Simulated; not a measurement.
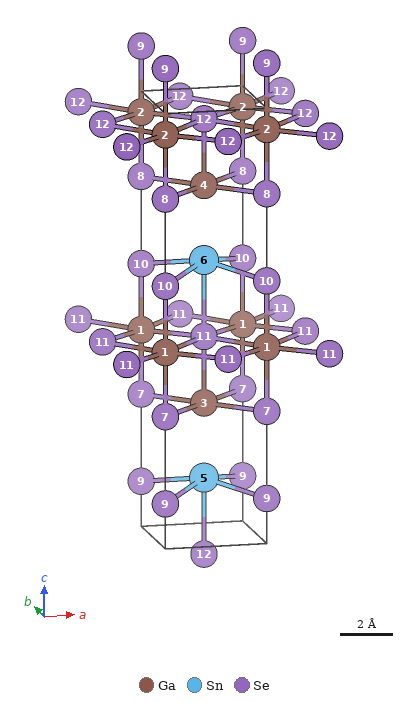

The input geometry (ball-and-stick view of the cell of the calculation, seen slightly off an axis; bonded neighbours outside the cell are drawn too; atoms are numbered from 1 in the order of the input). An atom can appear more than once, as a periodic image.

Single-point calculation, with input and output: Ga2SnSe3

- system: Ga2SnSe3 (12 atoms in the cell)
- method: DFT PBE, scalar-relativistic, plane waves, PAW, no spin polarisation

The structure was made by a generator, so it may or may not be a known phase. Figures and captions count atoms from 1; the log counts them from 0 in places.

## The input
```yaml
crystal:
  lattice:
    - [4.0331938174, 0.0, 0.0]
    - [0.0, 4.0331938174, 0.0]
    - [0.0, 0.0, 17.285624225]
  atoms:
    - { symbol: Ga, position: [0.0, 0.0, 0.4515450907] }
    - { symbol: Ga, position: [0.0, 0.0, 0.9515450907] }
    - { symbol: Ga, position: [0.5, 0.5, 0.3034037366] }
    - { symbol: Ga, position: [0.5, 0.5, 0.8034037366] }
    - { symbol: Sn, position: [0.5, 0.5, 0.1316417683] }
    - { symbol: Sn, position: [0.5, 0.5, 0.6316417683] }
    - { symbol: Se, position: [0.0, 0.0, 0.3039163131] }
    - { symbol: Se, position: [0.0, 0.0, 0.8039163131] }
    - { symbol: Se, position: [0.0, 0.0, 0.1035132216] }
    - { symbol: Se, position: [0.0, 0.0, 0.6035132216] }
    - { symbol: Se, position: [0.5, 0.5, 0.4559798746] }
    - { symbol: Se, position: [0.5, 0.5, 0.9559798746] }
basis:
  ecutwfc: 420
kpoints:
  mp_grid: { grid: [6, 6, 2] }
hamiltonian:
  xc: pbe
scf:
  occupations: { method: gaussian, width: 0.2 }
  lower_state_search: "off"
output:
  forces: true
  stress: true
  eigenvalues: true
```

Run as:
```bash
dft run input.yaml --threads 1 --pin off --max-ram 2560MiB --backend cpu --events-out ev --progress --plain --runs-dir out
```

## The program's output
```
Engine: dft, x86_64-unknown-linux-gnu
Pseudopotentials: kind: paw
Pseudopotential: Ga, paw, valence charge 13, recommended cutoff 420 eV (normal), Ga.paw
Pseudopotential: Sn, paw, valence charge 14, recommended cutoff 420 eV (normal), Sn.paw
Pseudopotential: Se, paw, valence charge 16, recommended cutoff 420 eV (normal), Se.paw
Functional definition: PBE
  parameter kappa = 0.804
  parameter beta = 0.06672455060314922
  exchange = pbe_x(kappa = kappa, mu = beta*pi^2/3)
  correlation = pbe_c(beta = beta)
Crystal: 12 atoms, lattice volume = 281.179 Å³
Basis set: ecut = 420 eV, 5513 PW (Γ), exchange–correlation on 54×54×240 points (8 copies of the dense FFT grid, shifted against one another)
Bands: 106, of which v1, the nominal top of the filled ones, is band 88 counted from 1 (87 counted from 0)
Symmetry: 16 space group operations
Space group: P4mm (ITA 99), of the structure as read, at distance tolerance 6.6e-5 Å
k-points: 20 of 72
Non-local potential: Ga, projectors of the file, l = 0: 2, l = 1: 2, l = 2: 3, l = 3: 1
Non-local potential: Sn, projectors of the file, l = 0: 2, l = 1: 2, l = 2: 2, l = 3: 2
Non-local potential: Se, projectors of the file, l = 0: 2, l = 1: 2, l = 2: 3, l = 3: 1
PAW form: soft (Blöchl's): semilocal exchange-correlation on the pseudo side does not see the compensation charge
PAW one-centre angular grid: Ga, 590 points (default); XC on 64 Gauss nodes
PAW one-centre angular grid: Sn, 590 points (default); XC on 64 Gauss nodes
PAW one-centre angular grid: Se, 590 points (default); XC on 64 Gauss nodes
Initial density: superposition of atomic densities (neutral atoms: chi_scale 0, normalization atom), corrected by the library's trained network
Initial wavefunctions: pseudopotential atomic-orbital guess
Functional: x = pbe(κ = 0.804, μ = 0.2195149727645171), c = pbe(β = 0.06672455060314922)
SCF iter   1: F=—  HF=-59999.081844 eV  |F-HF|=—  |Δ(HF+E_count)|=         —  Δρ=1.80e-3  dr2=2.94e-2  ethr=1.77e-3  ⟨swp⟩=5.9  Hψ=7536  notcnv=0
preconditioner: auto → LDOS  [metal: Δε(μ)=0.005 eV  Ē_g=15.186 eV  σ=0.200 eV  W_gap=0.01  n_scr=84 (ndim 8)  ℏωp=23.9 eV  f_vac=0.014  D(μ)=5.75/eV (n_scr^D=38)  β→1.0]
SCF iter   2: F=—  HF=-59999.077059 eV  |F-HF|=—  |Δ(HF+E_count)|=   4.78e-3  Δρ=1.21e-3  dr2=6.68e-3  ethr=1.67e-5  ⟨swp⟩=2.0  Hψ=3603  notcnv=0
SCF iter   3: F=—  HF=-59999.075249 eV  |F-HF|=—  |Δ(HF+E_count)|=   1.81e-3  Δρ=3.42e-4  dr2=6.41e-4  ethr=3.80e-6  ⟨swp⟩=2.0  Hψ=3092  notcnv=0
SCF iter   4: F=—  HF=-59999.075055 eV  |F-HF|=—  |Δ(HF+E_count)|=   1.94e-4  Δρ=8.69e-5  dr2=5.28e-5  ethr=3.64e-7  ⟨swp⟩=2.0  Hψ=3080  notcnv=0
SCF iter   5: F=—  HF=-59999.075129 eV  |F-HF|=—  |Δ(HF+E_count)|=   7.41e-5  Δρ=4.72e-5  dr2=4.57e-6  ethr=3.00e-8  ⟨swp⟩=2.0  Hψ=3083  notcnv=0
SCF iter   6: F=—  HF=-59999.075126 eV  |F-HF|=—  |Δ(HF+E_count)|=   2.87e-6  Δρ=1.08e-5  dr2=5.60e-7  ethr=2.59e-9  ⟨swp⟩=2.0  Hψ=3095  notcnv=0
SCF iter   7: F=-59999.075126 eV  HF=-59999.075126 eV  |F-HF|=2.27e-8  |Δ(HF+E_count)|=   6.66e-9  Δρ=3.58e-6  dr2=4.94e-8  ethr=5.68e-11  ⟨swp⟩=8.9  Hψ=9916  notcnv=0
SCF 1 converged in 7 iterations: F = -59999.075126 eV  dr2 = 4.94e-8
  greatest PAW one-centre occupation: 1.000 electrons in one spin orbital (limit 2), on the Se atom at site 9 (counted from 0), in its partial waves of l = 2
SCF converged after 7 iterations
Free energy (F): -59999.075126 eV
Harris-Foulkes:  -59999.075126 eV  (|F-HF|=2.27e-8)
Internal energy: -59998.959368 eV  (E = F + TS)
E sigma→0 (E₀):  -59999.017247 eV
Entropy (-TS):   -0.115759 eV (-9.647 meV/atom)
Fermi energy:    9.155377 eV
--- Per-component energies (eV) ---
  E_band       = -2617.476154
  E_kinetic    = 1536.899036
  E_local      = -23688.863659  (includes V_loc(G=0)·N_el)
  E_nonlocal   = -1941.420524
  E_hartree    = 11758.596986
  E_xc         = -1665.322825
  E_vxc        = -1010.116202  (∫ρ·V_xc dr)
  E_paw        = -27688.861014  (= ΣΔE_a)
  E_vpaw       = -1031.162534  (= ΣTr[D̂ρ^β])
  E_aug_tail   = -0.004013  (compensation charges beyond the density's cutoff)
  E_ewald      = -18309.983354
  E_smearing   = -0.115759  (= −TS)
  E_closure    = -0.000000  (closes the sum)
  Σ components = -59999.075126   (vs F -59999.075126, Δ=0.00e0)
--- Forces (eV/Å), atoms counted from 1 ---
  atom   1  Ga    -0.00000000     0.00000000    -0.00188919
  atom   2  Ga    -0.00000000     0.00000000    -0.00188919
  atom   3  Ga    -0.00000000     0.00000000    -0.01137090
  atom   4  Ga    -0.00000000     0.00000000    -0.01137090
  atom   5  Sn     0.00000000     0.00000000    -0.03623578
  atom   6  Sn     0.00000000     0.00000000    -0.03623578
  atom   7  Se    -0.00000000     0.00000000     0.04651036
  atom   8  Se     0.00000000    -0.00000000     0.04651036
  atom   9  Se     0.00000000     0.00000000    -0.00089749
  atom  10  Se     0.00000000     0.00000000    -0.00089749
  atom  11  Se    -0.00000000     0.00000000     0.00389805
  atom  12  Se     0.00000000     0.00000000     0.00389805
  max |Σ_I F_I| component: 3.01e-5 eV/Å
--- Stress (GPa, compression-positive) ---
        0.103258       0.000000       0.000000
        0.000000       0.103258       0.000000
        0.000000       0.000000      -0.119918
  P = ⅓ Tr σ = 0.0289 GPa (0.289 kbar)
--- Band table (eV; the first three rows and the last of 20) ---
  k-point 0: bands = ["-38.8899", "-38.8899", "-38.8889", "-38.8889", "-38.8876", "-38.8876", "-38.8874", "-38.8874", "-38.8874", "-38.8874", "-38.6901", "-38.6901", "-38.6822", "-38.6822", "-38.6822", "-38.6822", "-38.6631", "-38.6631", "-38.6621", "-38.6621", "-38.5749", "-38.5749", "-38.5635", "-38.5635", "-38.5635", "-38.5635", "-38.5360", "-38.5360", "-38.5352", "-38.5352", "-12.6715", "-12.6715", "-12.6558", "-12.6558", "-12.6224", "-12.6224", "-12.6048", "-12.6048", "-12.6048", "-12.6048", "-6.0705", "-6.0644", "-5.9614", "-5.9614", "-5.9581", "-5.9581", "-5.9082", "-5.9082", "-5.9082", "-5.9082", "-5.7312", "-5.7234", "-5.6647", "-5.6647", "-5.6610", "-5.6610", "-5.6309", "-5.6309", "-5.6309", "-5.6309", "-5.1947", "-5.0838", "-4.6490", "-4.3361", "-3.5600", "-3.3367", "2.3496", "2.6111", "3.7057", "3.9259", "3.9705", "4.6073", "5.4904", "5.4904", "5.6301", "5.6301", "5.6983", "5.8860", "6.1445", "6.1445", "6.4726", "6.4726", "7.1040", "7.2589", "7.2589", "7.4782", "7.4782", "7.6858", "9.1418", "9.3326", "11.0506", "11.0814", "12.4330", "12.6783", "13.1529", "13.6149", "13.6149", "13.8303", "13.8303", "13.9123", "14.7172", "14.9444", "15.0428", "15.0428", "15.2498", "15.4194"]
  k-point 1: bands = ["-38.8899", "-38.8899", "-38.8889", "-38.8889", "-38.8876", "-38.8876", "-38.8874", "-38.8874", "-38.8874", "-38.8874", "-38.6901", "-38.6901", "-38.6822", "-38.6822", "-38.6822", "-38.6822", "-38.6631", "-38.6631", "-38.6621", "-38.6621", "-38.5749", "-38.5749", "-38.5635", "-38.5635", "-38.5635", "-38.5635", "-38.5360", "-38.5360", "-38.5352", "-38.5352", "-12.6715", "-12.6715", "-12.6558", "-12.6558", "-12.6224", "-12.6224", "-12.6048", "-12.6048", "-12.6048", "-12.6048", "-6.0674", "-6.0674", "-5.9614", "-5.9614", "-5.9581", "-5.9581", "-5.9082", "-5.9082", "-5.9082", "-5.9082", "-5.7273", "-5.7273", "-5.6647", "-5.6647", "-5.6610", "-5.6610", "-5.6309", "-5.6309", "-5.6309", "-5.6309", "-5.1497", "-5.1497", "-4.4945", "-4.4945", "-3.4361", "-3.4361", "2.4620", "2.4620", "3.7525", "3.7525", "4.4507", "4.4507", "5.5347", "5.5347", "5.5491", "5.5491", "5.5491", "5.5491", "6.3074", "6.3074", "6.3074", "6.3074", "7.3809", "7.3809", "7.3809", "7.3809", "8.1237", "8.1237", "8.4180", "8.4180", "11.5267", "11.5267", "12.5244", "12.5244", "13.4934", "13.4934", "13.7085", "13.7085", "13.7085", "13.7085", "14.3968", "14.3968", "15.2669", "15.2669", "15.2701", "15.2701"]
  k-point 2: bands = ["-38.8899", "-38.8899", "-38.8889", "-38.8889", "-38.8875", "-38.8875", "-38.8874", "-38.8874", "-38.8874", "-38.8874", "-38.6901", "-38.6901", "-38.6822", "-38.6822", "-38.6822", "-38.6822", "-38.6631", "-38.6631", "-38.6620", "-38.6620", "-38.5749", "-38.5749", "-38.5635", "-38.5635", "-38.5635", "-38.5635", "-38.5360", "-38.5360", "-38.5351", "-38.5351", "-12.6671", "-12.6671", "-12.6594", "-12.6594", "-12.6188", "-12.6187", "-12.6068", "-12.6068", "-12.6045", "-12.6045", "-6.0597", "-6.0538", "-5.9626", "-5.9626", "-5.9581", "-5.9581", "-5.9106", "-5.9105", "-5.9081", "-5.9081", "-5.7229", "-5.7170", "-5.6653", "-5.6653", "-5.6612", "-5.6612", "-5.6333", "-5.6333", "-5.6307", "-5.6306", "-5.0384", "-4.9326", "-4.5302", "-4.2374", "-3.5449", "-3.3470", "1.8959", "2.0808", "3.2485", "3.3083", "3.7242", "3.8860", "4.7110", "5.3992", "5.6148", "5.7238", "5.8590", "6.3528", "6.3588", "6.6705", "6.6714", "7.0664", "7.4053", "7.4169", "7.5589", "7.6029", "8.0328", "8.3137", "9.1705", "9.7276", "10.5240", "11.1759", "12.5279", "12.6640", "12.6878", "12.8892", "13.3441", "13.3573", "13.6744", "13.7933", "13.9792", "14.2250", "14.2553", "14.6663", "14.7399", "14.7601"]
  k-point 19: bands = ["-38.8900", "-38.8900", "-38.8888", "-38.8888", "-38.8874", "-38.8874", "-38.8874", "-38.8874", "-38.8872", "-38.8872", "-38.6900", "-38.6900", "-38.6822", "-38.6822", "-38.6822", "-38.6822", "-38.6632", "-38.6632", "-38.6617", "-38.6617", "-38.5748", "-38.5748", "-38.5635", "-38.5635", "-38.5635", "-38.5635", "-38.5361", "-38.5361", "-38.5348", "-38.5348", "-12.6988", "-12.6988", "-12.6329", "-12.6329", "-12.6114", "-12.6114", "-12.6114", "-12.6114", "-12.5988", "-12.5988", "-6.0892", "-6.0892", "-6.0304", "-6.0304", "-5.9318", "-5.9318", "-5.9148", "-5.9148", "-5.9148", "-5.9148", "-5.7694", "-5.7694", "-5.6767", "-5.6767", "-5.6366", "-5.6366", "-5.6366", "-5.6366", "-5.6347", "-5.6347", "-3.8094", "-3.8094", "-3.4489", "-3.4489", "-3.2511", "-3.2511", "2.3082", "2.3082", "3.4329", "3.4329", "3.4329", "3.4329", "3.5633", "3.5633", "4.1653", "4.1653", "4.3071", "4.3071", "4.3071", "4.3071", "5.6607", "5.6607", "5.6607", "5.6607", "5.9882", "5.9882", "7.0799", "7.0799", "9.2227", "9.2227", "11.0949", "11.0949", "12.3076", "12.3076", "12.3076", "12.3076", "14.7154", "14.7154", "14.7154", "14.7154", "15.2076", "15.2076", "15.9912", "15.9912", "16.2245", "16.2245"]
```

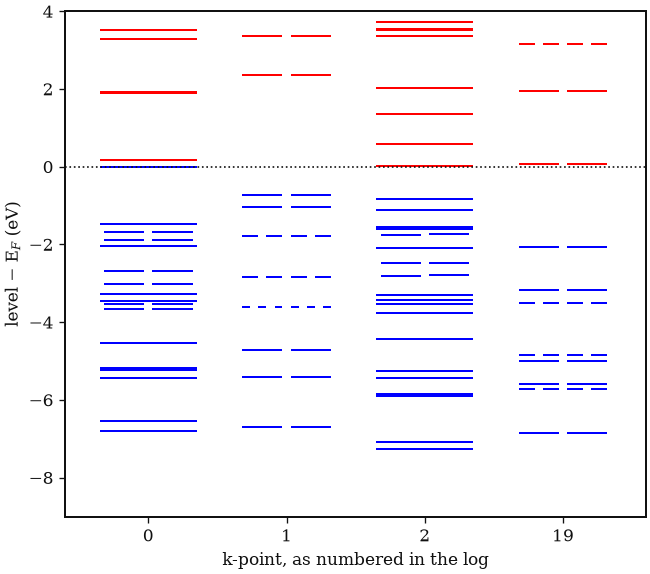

Kohn–Sham levels near the Fermi level (dotted) at the few k-points that the log prints; levels within 0.02 eV of each other stand side by side. The system is metallic on the full mesh.

## Key numbers

- outcome: converged
- space group (tolerance 0.01 Å): P4mm (99)
- electrons treated: 176
- free energy: −59999.0751 eV
- Fermi energy: 9.155 eV
- gap on the k-point mesh: none (metallic)
- pressure: 0.03 GPa
- largest force (length of the vector): 0.047 eV/Å
- hardware: 1 thread of AMD EPYC (Zen 5), 32 GiB of memory available, shared host
- wall time: 13 s
- peak memory: 0.81 GiB
